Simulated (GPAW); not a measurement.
**NaH (Fm-3m): ε∞ against the local-field cutoff**

The size of the dielectric matrix of NaH (Fm-3m) is raised step by step, on the same bands.

The structure is cubic, space group Fm-3m (No. 225). Conventional cell: a = 4.880 Å, b = 4.880 Å, c = 4.880 Å, α = 90.00°, β = 90.00°, γ = 90.00°. Around Na on site a lie 6 H at 2.44 Å. Around H on site b lie 6 Na at 2.44 Å.

Method: GPAW 26.7.0, PBE, RPA, k-mesh 12×12×12, Lorentzian half width 0.15 eV.

Launch of the response step: `OMP_NUM_THREADS=1 python df.py`. The series took 1.7 min in all, its band step included, on 1 thread of Arm Neoverse N1, on a shared host.

```tsv
cutoff (eV)	time of the step (s)	ε∞
40	8	2.8200
60	8	2.8110
100	9	2.8095
150	13	?
```

The number of plane waves grows as cutoff^(3/2); a common extrapolation takes the result as linear in its inverse.

Working, on the rows shown:

| x = cutoff^(−3/2) (eV^−3/2) | y = ε∞ |
| --- | --- |
| 0.00395285 | 2.82 |
| 0.00215166 | 2.811 |
| 0.001 | 2.8095 |

Means: x̄ = 0.0023682, ȳ = 2.8135. Σ(x − x̄)(y − ȳ) = 1.631e-05, Σ(x − x̄)² = 4.430e-06. Slope = 1.631e-05 / 4.430e-06 = 3.683; intercept = ȳ − slope · x̄ = 2.8048. The line misses the rows shown by at most 0.0017.

Question: What does the fit predict for the withheld row, and how well does it do?

Answer: At x = 0.00054433 the line gives y = 2.8068. The run gave 2.8091, so the extrapolation is off by 0.0023, 21 % of the range in the table. The law describes these rows poorly: it misses even the rows shown by over a tenth of the range.

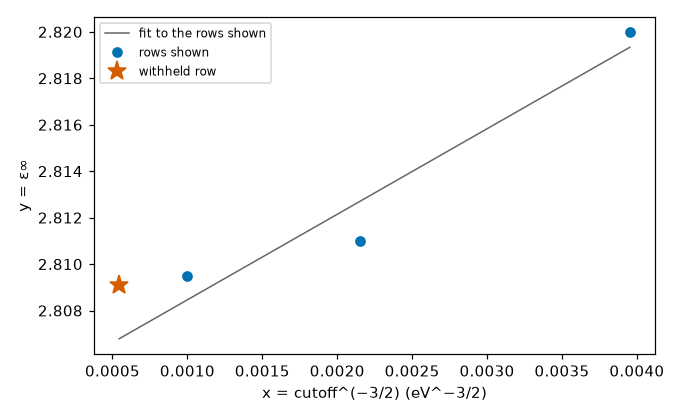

Refitted with all rows, the slope is 3.225 and the intercept 2.8062. The line reaches 2.806 at infinite cutoff, 0.1 % from the last run, while the last two runs differ by 0.01 %. ε∞ moves in steps as shells of reciprocal vectors enter, so the limit is good only to about the larger of these. Excitons are left out; PBE gaps are as a rule too small. The values come from a sum over the points of one k-mesh and carry its error, which grows as the direct gap shrinks.

[Logs are printed without paths, hosts, clocks, repeated set-up lines and the standing remarks that a program may print on its own settings, such as how far it seeks lower states.]
